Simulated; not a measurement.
# Resistivity of LuBi from phonon scattering

LuBi (space group Fm3̄m, No. 225), a = 6.135 Å. Computed with PBEsol: phonons by linear response on 4 × 4 × 4 wavevectors and couplings interpolated to a 28 × 28 × 28 mesh, at the computed lattice constants.

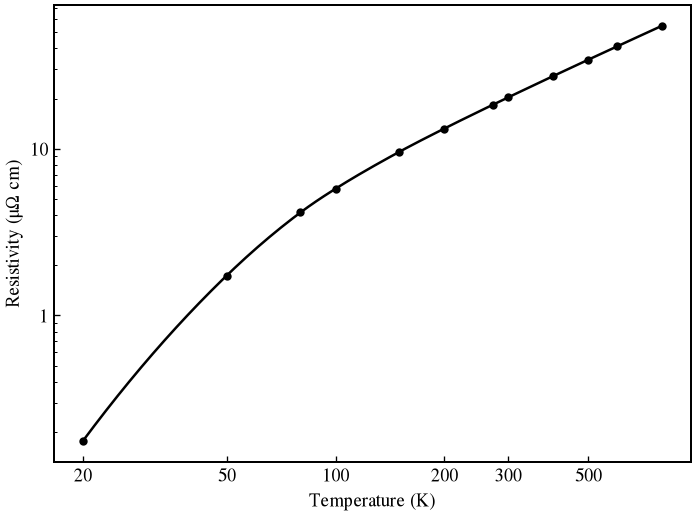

At 300 K scattering by phonons gives 20.3 μΩ cm. Above room temperature the resistivity rises as T to the power 1.01, in proportion to T, as the number of phonons does. Between 20 and 50 K the resistivity rises as T to the power 2.5: fewer phonons are excited, and those that are scatter electrons through small angles. Between the two finest meshes of electron states the value at 300 K still changes by 8 %. Impurities, defects and surfaces, which add to the resistivity of a real sample, are left out.

Spin–orbit coupling is left out; with Bi in the crystal it can change these values noticeably.

The run says nothing on whether this crystal structure is the stable one.

Cost of the run (DFPT phonons and electron-phonon coupling, PBEsol, LuBi, 2 atoms, k-mesh 16×16×16, cutoff 420 eV, q-mesh 4×4×4, dense mesh 28×28×28): 49 s of wall time on 1 × NVIDIA GB200 (shared by up to 2 runs) with 16 threads of Arm Neoverse V2, shared host.
